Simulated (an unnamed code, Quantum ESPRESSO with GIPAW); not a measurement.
# Reading a 13C spectrum of LiBC4N4

A crystal of composition LiBC4N4 (one database entry, not always the ambient form) has the 13C spectrum and parameters below, calculated by GIPAW (PBE; shifts against TMS, scatter of the reference line 1 ppm; spans on the shift scale).

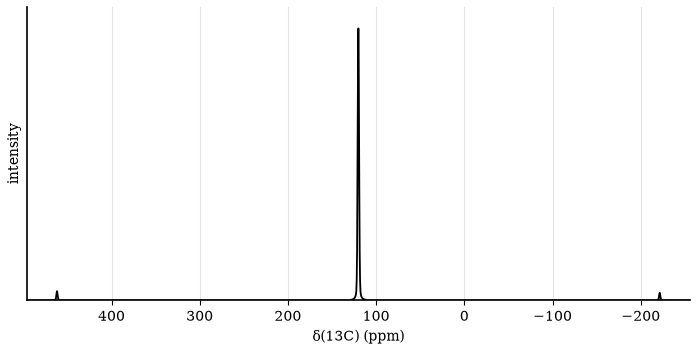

Simulated spectrum: 13C MAS at 60 kHz, 16.4 T (175.6 MHz), lines broadened by 1.7 ppm; rigid lattice, with dipolar and J couplings left out. Lines over 1.5 % of the strongest (ppm: area): 461.8: 0.03, 120.1: 1.00, -221.5: 0.03.

```csv
line,δ_iso (ppm),relative area,span (ppm),skew
A,120.1,1,334.6,1.00
```

**Question.** What do these values say of the surroundings and site symmetry of C?

A: skew ±1 point to an axis of order three or more.  The structure behind these values (space group P-43m; other structures could give like values):

```
line  surroundings  neighbours     bonds (Å)  site symmetry
   A           CNB           2  1.16 to 1.58             3m
```

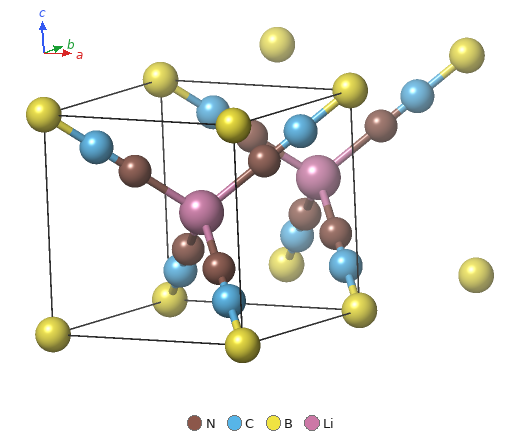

The structure (nitrogen brown, carbon blue, boron yellow, lithium pink). Bonds to atoms that aren't drawn are left out. 1×2×1 cells are drawn. Some periodic images of atoms are drawn too.

Wall times in the study that this comes from, which may hold more runs than are used here (PBE, LiBC4N4, 10 atoms, k-mesh 4×4×4, cutoff 55 Ry), all on 4 MPI ranks of Arm Neoverse V2, shared host:

| program | run | wall time |
| --- | --- | --- |
| Quantum ESPRESSO | SCF | 22 s |
| Quantum ESPRESSO's gipaw.x | NMR shieldings | 3 min |

Each time is that of one step. Some steps read the files of earlier runs, which need not all be listed here.

[Banner, clock, file and message-heading lines were taken out of the pw.x and gipaw.x logs.]

[Logs are printed without paths, hosts, clocks, repeated set-up lines and the standing remarks that a program may print on its own settings, such as how far it seeks lower states.]

[Hosts, paths, dates, database ids (printed as entryN), source tags and the programs' standing remarks are cut or masked in the printed files.]

[This study's Quantum ESPRESSO runs used a patched development version (8.0dev).]
